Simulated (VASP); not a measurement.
# Band structure of InSe, by element

InSe, hexagonal, space group P6̄m2 (No. 187), with a = 4.047 Å and c = 18.052 Å. Computed with r²SCAN in VASP (7 × 7 × 2 k-points). The size of the dots shows how much of each state lies on each element, as shares of the weight projected on atoms.

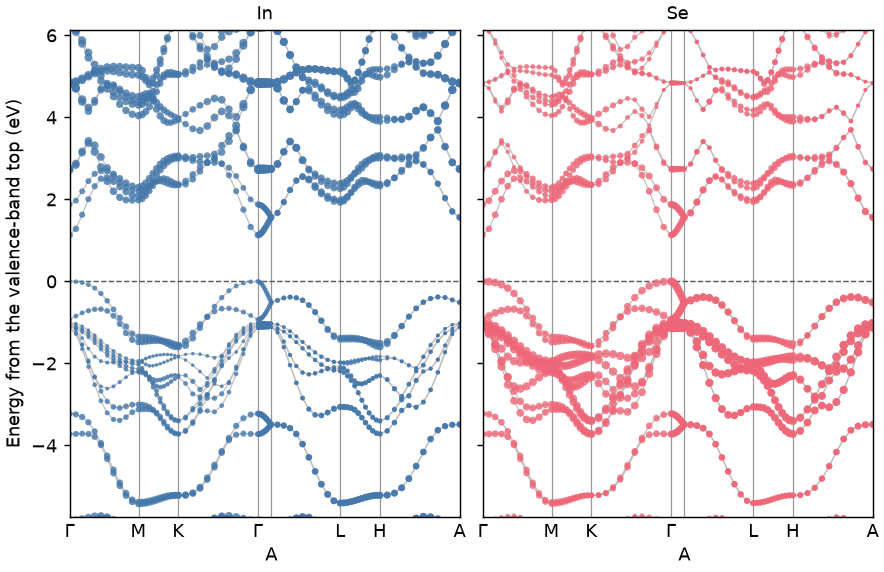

At the valence-band top, at Γ, 76 % of the weight lies on Se and 24 % on In. At the conduction-band bottom, at Γ, 52 % of the weight lies on In and 48 % on Se. Both band edges lie at Γ on this path. The smallest gap on the path, 1.13 eV, is a vertical one to within 0.01 eV. Spin–orbit coupling is left out; with In in the crystal it would split and shift some of these bands, gaps included.

Run time: 9.5 min on 8 MPI ranks of Intel Xeon Platinum 8488C (Sapphire Rapids), shared host (VASP, SCF and bands, r2SCAN, InSe, 8 atoms, k-mesh 7×7×2, cutoff 400 eV).
